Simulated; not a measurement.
# Charge states of Cu_Zr in ZrO₂

Cu on a Zr site (Cu_Zr) in ZrO₂ (P2₁/c), in a supercell of 96 atoms. The total energies were computed with PBEsol, at geometries from r²SCAN. Formation energies are given with chemical potentials of the pure elements. For Zr that is the Zr-rich limit. Other conditions shift all charge states alike, by an amount that depends on the compounds of Cu too. Each straight piece belongs to one charge state, whose charge is the slope; dots mark the transition levels.

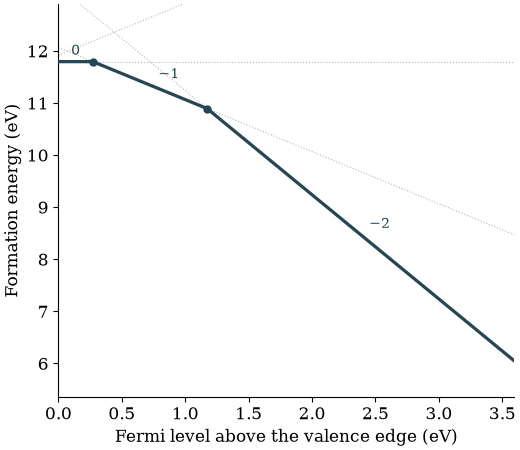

As the Fermi level rises through the gap, the lowest state goes 0 → −1 → −2. The transition levels are ε(0/−1) = 0.27 eV and ε(−1/−2) = 1.17 eV above the valence edge. ε(+1/0) lies less than 0.2 eV outside the gap, too little to rule it out inside.

Charge states from +1 to −2 were run. The corrections for finite cell size reach 0.56 eV. PBEsol gives a gap of 3.60 eV, probably less than the measured one, and it can misplace deep levels by an eV or more. Cu is taken from the pure element. If one of its compounds is more stable under these conditions, the defect costs more, by the same amount in every charge state.

Measured cost of this study's runs, whether or not they are used above, on shared hosts:

| run | level | formula | atoms | charge | k-mesh | cutoff | hardware | runs | wall time |
| --- | --- | --- | --- | --- | --- | --- | --- | --- | --- |
| SCF and fields at the nuclei | PBEsol, spin-polarised | Zr31CuO64 | 96 | -2 | 1×1×1 | 420 eV | 1 × NVIDIA H100 80GB HBM3 with 5 threads of AMD EPYC 7R13 (Zen 3) | 1 | 15 s |
| SCF | PBEsol | Zr31CuO64 | 96 | -1 | 1×1×1 | 420 eV | 1 × NVIDIA H100 80GB HBM3 with 5 threads of AMD EPYC 7R13 (Zen 3) | 1 | 4.8 s |
| SCF and fields at the nuclei | PBEsol, spin-polarised | Zr31CuO64 | 96 | -1 | 1×1×1 | 420 eV | 1 × NVIDIA H100 80GB HBM3 with 5 threads of AMD EPYC 7R13 (Zen 3) | 1 | 15 s |
| SCF and fields at the nuclei | PBEsol, spin-polarised | Zr31CuO64 | 96 | 0 | 1×1×1 | 420 eV | 1 × NVIDIA H100 80GB HBM3 with 5 threads of AMD EPYC 7R13 (Zen 3) | 2 | 15 to 16 s each |
| SCF | PBEsol | Zr31CuO64 | 96 | +1 | 1×1×1 | 420 eV | 1 × NVIDIA H100 80GB HBM3 with 5 threads of AMD EPYC 7R13 (Zen 3) | 1 | 4.9 s |
| SCF and fields at the nuclei | PBEsol, spin-polarised | Zr31CuO64 | 96 | +1 | 1×1×1 | 420 eV | 1 × NVIDIA H100 80GB HBM3 with 5 threads of AMD EPYC 7R13 (Zen 3) | 2 | 15 s each |
| SCF and bands | PBEsol | ZrO2 | 12 | 0 | 2×2×2 | 420 eV | 5 threads of AMD EPYC 7R13 (Zen 3) | 1 | 19 s |
| place-levels (post-processing) | PBEsol | Zr31CuO64 | 96 | 0 | – | – | 5 threads of AMD EPYC 7R13 (Zen 3) | 1 | 0.48 s |

Each time is that of one step. Some steps read the files of earlier runs, which need not all be listed here.
